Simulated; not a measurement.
# Atoms in IrP₂

IrP₂ in the monoclinic space group P2₁/c; a = 5.770 Å, b = 5.805 Å, c = 5.870 Å and β = 111.3°. This is the relaxed structure, by r²SCAN.

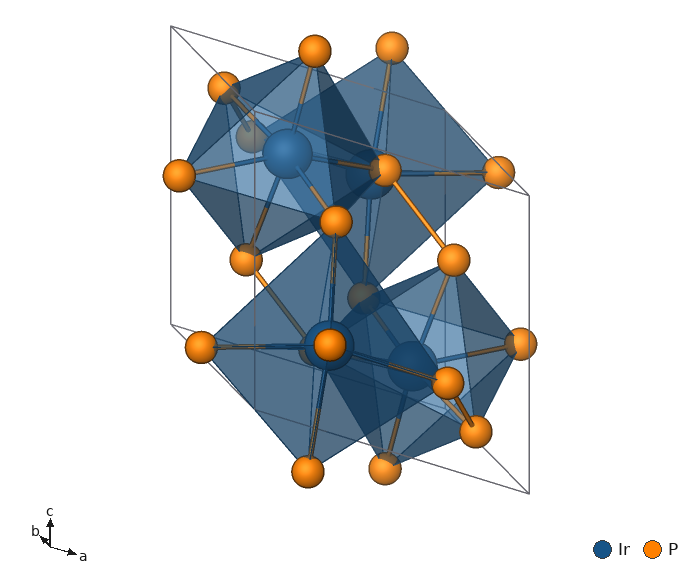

The Ir atoms sit inside the shaded polyhedra. The frame is the conventional cell. Atoms beyond the cell are drawn where they complete the neighbours of those inside.

Around each Ir lie six P, at the corners of a distorted octahedron, 2.33–2.42 Å away. The IrP₆ octahedra share edges and corners with one another. Each P is bound to three Ir and one P. The bonds link all atoms into one three-dimensional net.

The conventional cell holds 4 formula units in 183.2 Å³, which makes a density of 9.22 g/cm³. Whether IrP₂ takes this structure at room conditions isn't tested here.

Cost of the run (cell relaxation, r2SCAN, P2Ir, 12 atoms, k-mesh 5×5×5, cutoff 500 eV): 3 min of wall time on 1 thread of Arm Neoverse V1, shared host.
